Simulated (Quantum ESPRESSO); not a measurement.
# Band structure of CsI

CsI (space group Pm3̄m, No. 221); a = 4.567 Å. The bands below were taken from a PBE calculation by Quantum ESPRESSO (a plane-wave cutoff of 1034 eV). Dots are the computed points. Zero is the top of the valence band.

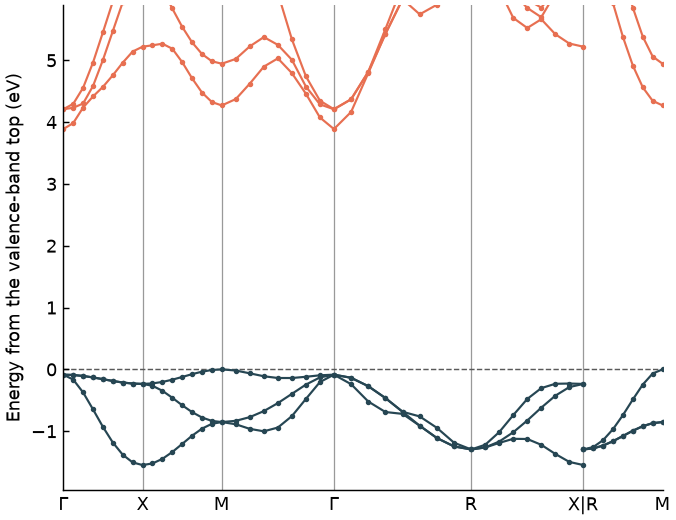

On the lines shown, the highest filled state is at M, the lowest empty one at Γ. That makes an indirect gap of 3.89 eV. Vertical transitions start at 3.97 eV, at Γ. The uppermost set of filled bands, three in number, spans 1.5 eV on these lines. PBE as a rule gives too small a gap, so the measured one is probably larger. Spin–orbit coupling is left out; with I in the crystal it would split and shift some of these bands, gaps included.

Measured cost of this study's runs, whether or not they are used above (Quantum ESPRESSO's pw.x, PBE, CsI, 2 atoms, cutoff 76 Ry), all on 8 MPI ranks of Arm Neoverse V2, shared host:

| run | k-mesh | wall time |
| --- | --- | --- |
| SCF | 4×4×4 | 6.2 s |
| bands at fixed density | – | 6.2 s |

Each time is that of one step. Some steps read the files of earlier runs, which need not all be listed here.

[This study's Quantum ESPRESSO runs used version 7.5.]
